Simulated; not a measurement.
# ZrSe2 (P-3m1): the gap up the ladder of methods

Wanted: a ladder of band gaps for ZrSe2 (P-3m1), from density functionals to G0W0.

Method: density functionals, hybrids and G0W0, plane waves, PAW.

**The experiments to reproduce.**

- Gap 1.2 eV: fundamental indirect gap, quoted from earlier experiment; bulk crystal (quoted in “Stress-Tuned Optical Transitions in Layered 1T-MX2 (M= Hf, Zr, Sn; X= S, Se) Crystals”, 2022, arxiv:2210.12074).

This is a report of a sequence of runs, with most program output left out.

In doubt: masses and optical values from hybrid runs of this build are listed as unsure (steps 8, 9), which bears on the screening that GW takes from such a start.

### Step 1. Starting point

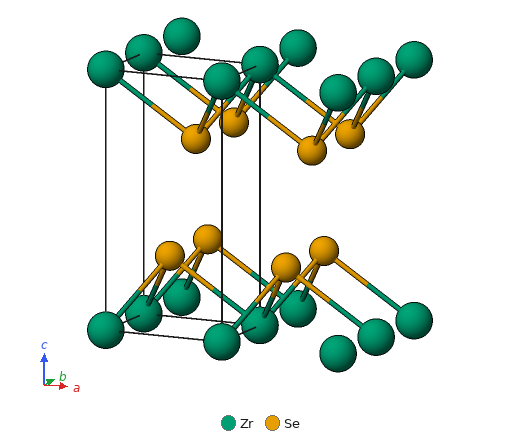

The cell as given, slightly off an axis (zirconium teal, selenium orange). 2×2×1 cells are drawn. Bonds to atoms that aren't drawn are left out. Some periodic images of atoms are drawn too.

Geometry: measured lattice cell, ions relaxed with PBE; the structure entry is the Materials Project's. The runs that relaxed it are not among those shown.

The logs state that the PAW files were generated under PBE.

### Step 2. LDA on the 12×12×4 mesh

This step: DFT, LDA, plane waves, PAW; PAW set soft_1.

Contents of input.yaml:

```yaml
crystal:
  lattice:
    - [3.766, 0.0, 0.0]
    - [-1.883, 3.261452, 0.0]
    - [0.0, 0.0, 6.15]
  atoms:
    - { symbol: Zr, position: [0.0, 0.0, 0.0] }
    - { symbol: Se, position: [0.6666666667, 0.3333333333, 0.7419461872] }
    - { symbol: Se, position: [0.3333333333, 0.6666666667, 0.2580538128] }
kpoints:
  mp_grid: { grid: [12, 12, 4] }
  band_path:
    path:
      - [0.0, 0.0, 0.0]
      - [0.49999998, 3.0e-08, 0.0]
      - [0.33333332, 0.33333337, 0.0]
      - [0.0, 0.0, 0.5]
      - [0.49999998, 3.0e-08, 0.5]
      - [0.33333332, 0.33333337, 0.5]
    npoints: 1
hamiltonian:
  xc: lda
  pseudopotentials: { kind: paw, paw: { folder: soft_1 }, xc_functional: pbe }
scf:
  occupations: { method: fixed }
  n_extra_bands: 5
output:
  eigenvalues: true
  write_density: true
  write_potential: true
  elf: true
  volumetric_format: npy
```

Started as:

```bash
dft run input.yaml --threads 3 --pin off --max-ram 92160MiB --backend cuda --events-out ev --progress --plain --runs-dir out --devices 1 --max-vram 13GiB
```

The job ended after 7.9 s (1 × NVIDIA H100 80GB HBM3 (shared by 6 runs) with 3 threads of AMD EPYC 7R13 (Zen 3), shared host; peak memory 0.94 GiB).

This step gave:

| Property | Result |
| --- | --- |
| gap | 0.1312 eV |
| valence top at | Γ |
| conduction bottom at | L |
| least direct gap | 0.9714 eV |

Over mesh and listed points the gap is 0.131 eV, from k = Γ to k = (0.500, 0.000, 0.500). The least direct gap found is 0.971 eV, at k = Γ. The program's warnings for this run: metallic iterate.

### Step 3. PBE on the 12×12×4 mesh

Levels along a band path and on the mesh show where this functional puts the band edges.

This step: DFT, PBE, plane waves, PAW; PAW set soft_1.

input.yaml, the sections that differ from step 2:

```yaml
kpoints:
  mp_grid: { grid: [12, 12, 4] }
  band_path:
    path:
      - [[0.0, 0.0, 0.0], [0.49999998, 3.0e-08, 0.0], [0.33333332, 0.33333337, 0.0], [0.0, 0.0, 0.0], [0.0, 0.0, 0.5], [0.49999998, 3.0e-08, 0.5], [0.33333332, 0.33333337, 0.5], [0.0, 0.0, 0.5]]
      - [[0.49999998, 3.0e-08, 0.5], [0.49999998, 3.0e-08, 0.0]]
      - [[0.33333332, 0.33333337, 0.5], [0.33333332, 0.33333337, 0.0]]
    npoints: 10
hamiltonian:
  xc: pbe
  pseudopotentials: { kind: paw, paw: { folder: soft_1 } }
scf:
  occupations: { method: fermi_dirac, width: 0.02 }
  n_extra_bands: 5
# crystal, output: as in step 2
```

Wall time 8.3 s (1 × NVIDIA H100 80GB HBM3 (shared by 6 runs) with 3 threads); peak memory 0.94 GiB.

This step gave:

```yaml
filled_bands: 22
gap: 0.2121 eV
valence_top_at: Γ
conduction_bottom_at: L
least_direct_gap: 1.044 eV
```

Over mesh and path the gap is 0.212 eV, from k = Γ to k = (0.500, 0.000, 0.500). The least direct gap found is 1.044 eV, at k = Γ. PBE against LDA: 0.212 − 0.131 = +0.081 eV. The runs also differ in occupations, so how much of this comes from the functional alone is not known.

### Step 4. PBE+SOC on the 12×12×4 mesh

This run has two-component orbitals with spin-orbit coupling.

This step: DFT, PBE with spin-orbit coupling, plane waves, PAW; PAW set soft_1.

input.yaml, the sections that differ from step 3:

```yaml
kpoints:
  mp_grid: { grid: [12, 12, 4] }
  band_path:
    path:
      - [0.0, 0.0, 0.0]
      - [0.49999998, 3.0e-08, 0.0]
      - [0.33333332, 0.33333337, 0.0]
      - [0.0, 0.0, 0.5]
      - [0.49999998, 3.0e-08, 0.5]
      - [0.33333332, 0.33333337, 0.5]
    npoints: 1
hamiltonian:
  xc: pbe
  pseudopotentials: { kind: paw_fr, paw: { folder: soft_1 } }
scf:
  occupations: { method: fermi_dirac, width: 0.02 }
  n_extra_bands: 10
magnetization:
  noncollinear: true
  spin_orbit: true
# crystal, output: as in step 3
```

It took 16 s on 1 × NVIDIA H100 80GB HBM3 (shared by 6 runs) with 3 threads; peak memory 1.1 GiB.

This step gave:

```
gap                  : 0.07008 eV
valence top at       : Γ
conduction bottom at : L
least direct gap     : 0.8934 eV
```

Over mesh and listed points the gap is 0.070 eV, from k = Γ to k = (0.500, 0.000, 0.500). The least direct gap found is 0.893 eV, at k = Γ. A gap this narrow can be one between bands that have crossed; their order was not checked. It is no wider than five times the smearing of 0.02 eV. PBE+SOC against PBE: 0.070 − 0.212 = −0.142 eV, with the same mesh, set of files (read in its fully relativistic form for the spin-orbit run) and cutoff, and both edges at the same k points. The spin-orbit run sees mesh and listed points alone, so its gap is an upper bound: the coupling can move an edge off these points, and the change over the zone, its sign included where it is small, is not known. The order of the bands was not checked, so with a gap cut this far they may have crossed.

### Step 5. HSE06 on the 6×6×2 mesh

HSE06 mixes in a quarter of exact exchange at short range.

This step: DFT, HSE06, plane waves, PAW; PAW set soft_1.

Contents of input.yaml:

```yaml
crystal:
  lattice:
    - [3.766, 0.0, 0.0]
    - [-1.883, 3.261452, 0.0]
    - [0.0, 0.0, 6.15]
  atoms:
    - { symbol: Zr, position: [0.0, 0.0, 0.0] }
    - { symbol: Se, position: [0.6666666667, 0.3333333333, 0.7419461872] }
    - { symbol: Se, position: [0.3333333333, 0.6666666667, 0.2580538128] }
kpoints:
  mp_grid: { grid: [6, 6, 2] }
  band_path:
    path:
      - [0.0, 0.0, 0.0]
      - [0.49999998, 3.0e-08, 0.0]
      - [0.33333332, 0.33333337, 0.0]
      - [0.0, 0.0, 0.5]
      - [0.49999998, 3.0e-08, 0.5]
      - [0.33333332, 0.33333337, 0.5]
    npoints: 1
hamiltonian:
  xc: hse06
  pseudopotentials: { kind: paw, paw: { folder: soft_1 } }
scf:
  occupations: { method: fixed }
  n_extra_bands: 5
output:
  eigenvalues: true
```

The job ended after 18 s (1 × NVIDIA H100 80GB HBM3 (shared by 6 runs) with 3 threads; peak memory 1.3 GiB; 18 s of CPU time).

This step gave:

```
gap                     : 0.8483 eV
valence top at          : Γ
conduction bottom at    : L
least direct gap        : 1.777 eV
exact-exchange fraction : 0.25
```

Over mesh and listed points the gap is 0.848 eV, from k = Γ to k = (0.500, 0.000, 0.500). The least direct gap found is 1.777 eV, at k = Γ. HSE06 against LDA: 0.848 − 0.131 = +0.717 eV. The runs also differ in mesh (12×12×4 and 6×6×2), so how much of this comes from the functional alone is not known. The program's warnings for this run: metallic iterate.

### Step 6. PBE0 on the 6×6×2 mesh

PBE0 mixes in a quarter of exact exchange at all distances.

This step: DFT, PBE0, plane waves, PAW; PAW set soft_1.

input.yaml: that of step 5 with these lines changed.

```diff
@@ -21,3 +21,3 @@
 hamiltonian:
-  xc: hse06
+  xc: pbe0
   pseudopotentials: { kind: paw, paw: { folder: soft_1 } }
@@ -28 +28,5 @@
   eigenvalues: true
+  write_density: true
+  write_potential: true
+  elf: true
+  volumetric_format: npy
```

Elapsed: 23 s, on 1 × NVIDIA H100 80GB HBM3 (shared by 6 runs) with 3 threads; peak memory 1.3 GiB; 23 s of CPU time.

Numbers from this step:

* gap: 1.506 eV
* valence top at: Γ
* conduction bottom at: L
* least direct gap: 2.439 eV
* exact-exchange fraction: 0.25

Over mesh and listed points the gap is 1.506 eV, from k = Γ to k = (0.500, 0.000, 0.500). The least direct gap found is 2.439 eV, at k = Γ. PBE0 against HSE06: 1.506 − 0.848 = +0.658 eV, with the same mesh, files and cutoff, and both edges at the same k points. The program's warnings for this run: metallic iterate.

### Step 7. G0W0@PBE, 6×6×4 mesh, 485 empty bands, screening to 200 eV, PAW set soft_1 files

G0W0 replaces the xc potential by a self-energy built once from the orbitals of the start. Levels are corrected in the window of bands that the input names, at points of the mesh.

This step: G0W0 on PBE, plane waves, PAW; PAW set soft_1.

Contents of input.yaml:

```yaml
crystal:
  lattice:
    - [3.766, 0.0, 0.0]
    - [-1.883, 3.261452, 0.0]
    - [0.0, 0.0, 6.15]
  atoms:
    - { symbol: Zr, position: [0.0, 0.0, 0.0] }
    - { symbol: Se, position: [0.6666666667, 0.3333333333, 0.7419461872] }
    - { symbol: Se, position: [0.3333333333, 0.6666666667, 0.2580538128] }
kpoints:
  mp_grid: { grid: [6, 6, 4] }
hamiltonian:
  xc: pbe
  pseudopotentials: { kind: paw, paw: { folder: soft_1 } }
scf:
  occupations: { method: fixed }
gw:
  n_empty_bands: 485
  ecut_chi: 200.0
  qp_bands: [v2, c2]
  qp_kpoints: band_edges
  screening: { model: contour_deformation }
```

The job ended after 65 s (1 × NVIDIA H100 80GB HBM3 (shared by 6 runs) with 3 threads; peak memory 2.4 GiB).

Numbers from this step:

| Item | Value |
| --- | --- |
| bands summed | 507 |
| RPA ε∞ on this mesh (eigenvalues) | 8.175, 23.29, 23.29 |
| plane waves in the screening matrix | 525 |
| G0W0 gap over the corrected points | 0.9461 eV |
| k of the valence top | 0, 0, 0 |
| k of the conduction bottom | 0, -0.5, -0.5 |
| starting gap on the mesh | 0.1989 eV |
| Z at the valence top | 0.7382 |
| Z at the conduction bottom | 0.7327 |
| least direct G0W0 gap over the corrected points | 1.891 eV |

Over 16 of 24 irreducible mesh points the G0W0 gap is 0.946 eV, from k = Γ to k = (0.000, -0.500, -0.500). The PBE gap of this run on the mesh is 0.199 eV. The two states that bound the G0W0 gap lie that far apart at the start, so the correction of the gap is 0.946 − 0.199 = +0.747 eV. The program's warnings for this run: metallic iterate.

### Step 8. G0W0@HSE06, 6×6×4 mesh, 225 empty bands, screening to 120 eV, PAW set soft_1 files

This step: G0W0 on HSE06, plane waves, PAW; PAW set soft_1.

input.yaml: that of step 7 with these lines changed.

```diff
@@ -12,3 +12,3 @@
 hamiltonian:
-  xc: pbe
+  xc: hse06
   pseudopotentials: { kind: paw, paw: { folder: soft_1 } }
@@ -17,4 +17,4 @@
 gw:
-  n_empty_bands: 485
-  ecut_chi: 200.0
+  n_empty_bands: 225
+  ecut_chi: 120
   qp_bands: [v2, c2]
```

The job ended after 97 s (1 × NVIDIA H100 80GB HBM3 (shared by 6 runs) with 3 threads; peak memory 1.9 GiB).

Numbers from this step:

```
bands summed                                    : 247
RPA ε∞ on this mesh (eigenvalues)               : 5.753, 12.28, 12.28
plane waves in the screening matrix             : 233
G0W0 gap over the corrected points              : 1.074 eV
k of the valence top                            : 0, 0, 0
k of the conduction bottom                      : 0, -0.5, -0.5
starting gap on the mesh                        : 0.8447 eV
Z at the valence top                            : 0.7741
Z at the conduction bottom                      : 0.7704
least direct G0W0 gap over the corrected points : 2.031 eV
```

Over 15 of 24 irreducible mesh points the G0W0 gap is 1.074 eV, from k = Γ to k = (0.000, -0.500, -0.500). The HSE06 gap of this run on the mesh is 0.845 eV. The two states that bound the G0W0 gap lie that far apart at the start, so the correction of the gap is 1.074 − 0.845 = +0.229 eV. G0W0@HSE06 against G0W0@PBE with 247 bands (a further run, in the table below): 1.074 − 0.889 = +0.185 eV, with the same mesh, files and cutoffs, and both edges at the same k points. The program's warnings for this run: metallic iterate.

### Step 9. G0W0@PBE0, 6×6×4 mesh, 225 empty bands, screening to 120 eV, PAW set soft_1 files

This step: G0W0 on PBE0, plane waves, PAW; PAW set soft_1.

input.yaml: that of step 8 with these lines changed.

```diff
@@ -12,3 +12,3 @@
 hamiltonian:
-  xc: hse06
+  xc: pbe0
   pseudopotentials: { kind: paw, paw: { folder: soft_1 } }
```

Wall time 56 s (1 × NVIDIA H100 80GB HBM3 (shared by 6 runs) with 3 threads); peak memory 1.9 GiB; 66 s of CPU time.

Numbers from this step:

```
bands summed                                    : 247
RPA ε∞ on this mesh (eigenvalues)               : 5.121, 9.752, 9.752
plane waves in the screening matrix             : 233
G0W0 gap over the corrected points              : 1.257 eV
k of the valence top                            : 0, 0, 0
k of the conduction bottom                      : 0, -0.5, -0.5
starting gap on the mesh                        : 1.484 eV
Z at the valence top                            : 0.7925
Z at the conduction bottom                      : 0.7892
least direct G0W0 gap over the corrected points : 2.234 eV
```

Over 15 of 24 irreducible mesh points the G0W0 gap is 1.257 eV, from k = Γ to k = (0.000, -0.500, -0.500). The PBE0 gap of this run on the mesh is 1.484 eV. The two states that bound the G0W0 gap lie that far apart at the start, so the correction of the gap is 1.257 − 1.484 = −0.227 eV. G0W0@PBE0 against G0W0@HSE06 with 247 bands: 1.257 − 1.074 = +0.183 eV, with the same mesh, files and cutoffs, and both edges at the same k points. The program's warnings for this run: coarse exchange mesh; metallic iterate.

[end of part 1 of 2]

[Paths, hosts, dates, memory and timing lines, banners, echoed tables and standing remarks are left out of the program output.]

[Logs are printed without paths, hosts, clocks, repeated set-up lines and the standing remarks that a program may print on its own settings, such as how far it seeks lower states.]

[Runs of the session that timed out or met a known fault of the program may be left out.]

[Cells called generated may have been cut or substituted from an entry of the Crystallography Open Database or the Materials Project.]

[Hosts, paths, dates, database ids (printed as entryN), source tags and the programs' standing remarks are cut or masked in the printed files.]

[Where an RPA ε∞ is given, it is that of the G0W0 mesh and is not shown converged in it. Names of k-points follow the symmetry that the program found, which can be lower than the space group named. Band edges on a path are those of the sampled points; other points can move an edge, and change direct to indirect where valleys lie close.]

[Hybrid gaps are those of their k-mesh and are not shown converged in it.]
